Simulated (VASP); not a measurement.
# Neighbours in BN, shell by shell

Qingsongite (BN) (space group F4̄3m, No. 216), a = 3.613 Å. The picture shows the structure after relaxing cell and atoms with r²SCAN in VASP.

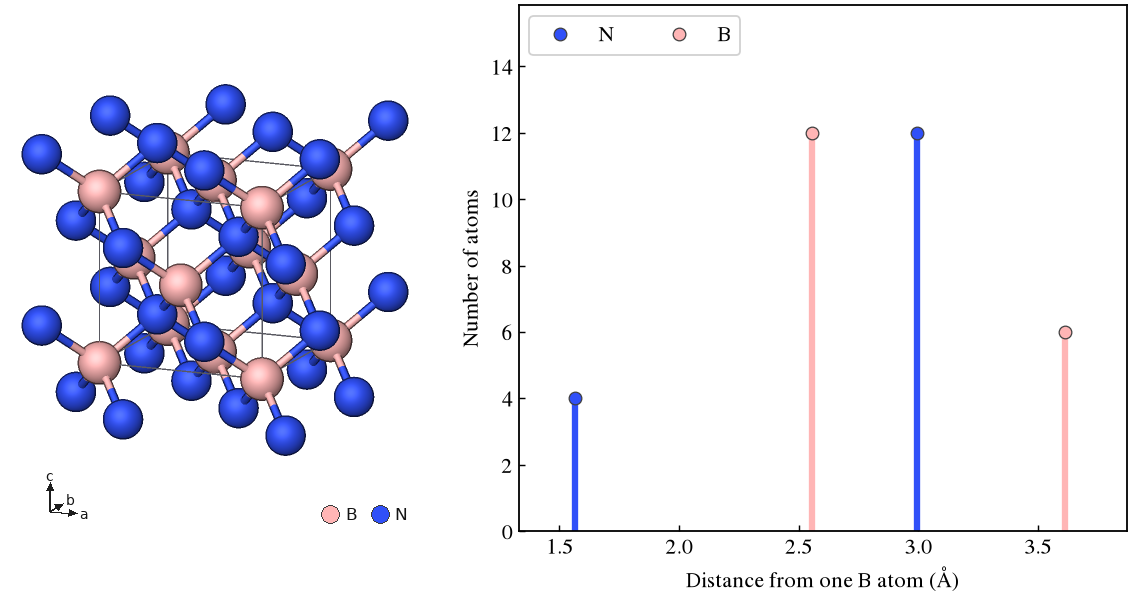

Counting outward from one B, the atoms come in shells: 4 N at 1.56 Å, 12 B at 2.55 Å, 12 N at 3.00 Å and 6 B at 3.61 Å. These are the distances at which a pair distribution function of the crystal peaks. The nearest other B atoms lie 2.55 Å away, 1.63 times as far as the first shell.

| distance (Å) | element | atoms |
| --- | --- | --- |
| 1.565 | N | 4 |
| 2.555 | B | 12 |
| 2.996 | N | 12 |
| 3.613 | B | 6 |

Cost of the run (VASP, cell relaxation, r2SCAN, BN, 2 atoms, k-mesh 14×14×14, cutoff 520 eV): 23 s of wall time on 8 MPI ranks of AMD EPYC 7R43 (Zen 3), shared host.
